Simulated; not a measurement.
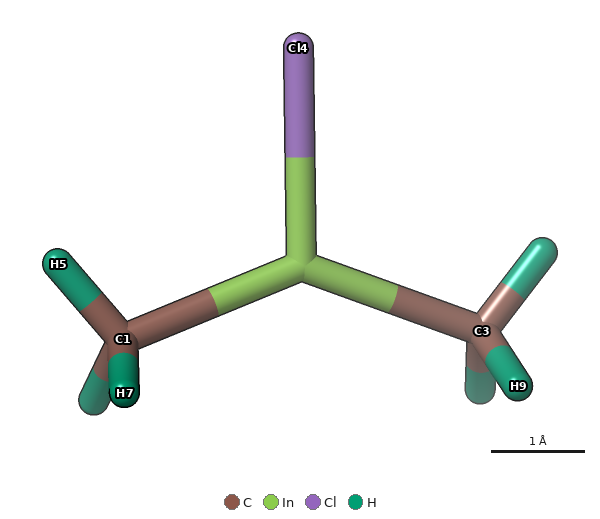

The input geometry (stick view, seen at a tilt; atoms are numbered from 1 in the order of the input). Sticks mark near contacts. Bond lengths as drawn: Cl–In 2.37 Å, C–H 1.09 Å and C–In 2.14 Å.

# C$_{2}$H$_{6}$ClIn (charge −2): single-point calculation

The run: single-point calculation of C$_{2}$H$_{6}$ClIn, charge −2. Method and program: UKS B3LYP5/def2-SVP.

Some settings of this run were made unusual or wrong on purpose. The geometry comes from this level: PBE0-D4/def2-TZVP. Figures and captions count atoms from 1; the log counts them from 0 in places.

Output
```
Functional definition: B3LYP5
  name "B3LYP5"
  cite "Stephens, Devlin, Chabalowski & Frisch, J. Phys. Chem. 98, 11623 (1994) doi:10.1021/j100096a001"
  cite "Becke, Phys. Rev. A 38, 3098 (1988) doi:10.1103/PhysRevA.38.3098"
  cite "Lee, Yang & Parr, Phys. Rev. B 37, 785 (1988) doi:10.1103/PhysRevB.37.785"
  cite "Vosko, Wilk & Nusair, Can. J. Phys. 58, 1200 (1980) doi:10.1139/p80-159"
  parameter a0 = 0.2
  parameter ax = 0.72
  parameter ac = 0.81
  exchange = (1 - a0 - ax)*slater_x + ax*b88_x + a0*exact_x
  correlation = (1 - ac)*vwn5_c + ac*lyp_c
1103 factors; integrals over basis functions are off by at most 1.4e-3 eV
mean field evaluation 1: about -19847.6033 eV, gradient 3.1e1 eV
mean field evaluation 2: about -19838.0693 eV, gradient 5.1e1 eV
mean field evaluation 4: about -19853.9018 eV, gradient 1.3e0 eV
mean field evaluation 8: about -19854.0278 eV, gradient 2.2e-1 eV
mean field evaluation 16: about -19854.0282 eV, gradient 4.6e-4 eV
mean field evaluation 32: about -19854.2095 eV, gradient 1.5e-5 eV
mean field -19854.20947572 eV, -729.6287405662 hartree, gradient 1.5e-5 eV, S^2 0.815710; 8 other end points of the search recorded, 0 dependent functions left out
the calculation of the forces begins
reference -19854.20977390 eV, -729.6287515240 hartree; 29, 29 occupied and 73, 73 virtual orbitals, 1103 factors
Total energy: -19854.20977390 eV, -729.6287515240 hartree
Atom 0 at    -0.496116     1.715753    -0.934687 Å, force     0.213762     0.979981    -0.198702 eV/Å
Atom 1 at    -0.270130    -0.281796    -0.211027 Å, force     0.758093     0.793260     0.633071 eV/Å
Atom 2 at     0.893939    -1.340374     1.234420 Å, force     0.735001    -0.203122     0.680807 eV/Å
Atom 3 at    -1.735591    -1.756147    -1.349393 Å, force    -1.611351    -1.623680    -1.255790 eV/Å
Atom 4 at    -1.314279     1.741354    -1.652942 Å, force    -0.487721     0.153672    -0.429264 eV/Å
Atom 5 at    -0.709156     2.398551    -0.110982 Å, force    -0.225097     0.406559     0.296657 eV/Å
Atom 6 at     0.424059     2.042616    -1.421903 Å, force     0.303906     0.245424    -0.334029 eV/Å
Atom 7 at     0.577619    -2.382317     1.249031 Å, force    -0.110124    -0.647911     0.117407 eV/Å
Atom 8 at     1.952652    -1.285853     0.975632 Å, force     0.494227    -0.147910    -0.050155 eV/Å
Atom 9 at     0.760204    -0.902887     2.224850 Å, force    -0.070697     0.043725     0.539997 eV/Å
Dipole moment:    -0.052317    -0.054681    -0.043825 e Å
```

This output came from the following input.

Input file
```yaml
crystal:
  periodic: [false, false, false]
  atoms:
    - {symbol: C, position_ang: [-0.496116, 1.715753, -0.934687]}
    - {symbol: In, position_ang: [-0.270130, -0.281796, -0.211027]}
    - {symbol: C, position_ang: [0.893939, -1.340374, 1.234420]}
    - {symbol: Cl, position_ang: [-1.735591, -1.756147, -1.349393]}
    - {symbol: H, position_ang: [-1.314279, 1.741354, -1.652942]}
    - {symbol: H, position_ang: [-0.709156, 2.398551, -0.110982]}
    - {symbol: H, position_ang: [0.424059, 2.042616, -1.421903]}
    - {symbol: H, position_ang: [0.577619, -2.382317, 1.249031]}
    - {symbol: H, position_ang: [1.952652, -1.285853, 0.975632]}
    - {symbol: H, position_ang: [0.760204, -0.902887, 2.224850]}
basis:
  gaussian: {orbitals: def2-SVP}
total_charge: -2
magnetization: {spin_polarized: true, initial_magnetization: 0}
hamiltonian: {xc: {name: B3LYP5}}
output: {forces: true}
```

Launch command:
```bash
dft run in.yaml --threads 4 --pin off --events-out ev --progress --plain --max-ram 10444MiB
```

What the run reported

```tsv
quantity	value
outcome	converged
total energy	−19854.2098 eV
⟨S²⟩	0.816
SCF solution under orbital rotations	stable
largest force (length of the vector)	2.610 eV/Å
hardware	4 threads of Arm Neoverse V1, 23 GiB of memory available, shared host
wall time	7 s (CPU time 25 s)
peak memory	0.43 GiB
```

A setting was made wrong on purpose: charge. The program still converged, but the numbers can't be taken as results for the intended system. ⟨S²⟩ is 0.82 against 0.00 for a pure state: the solution is spin-contaminated.
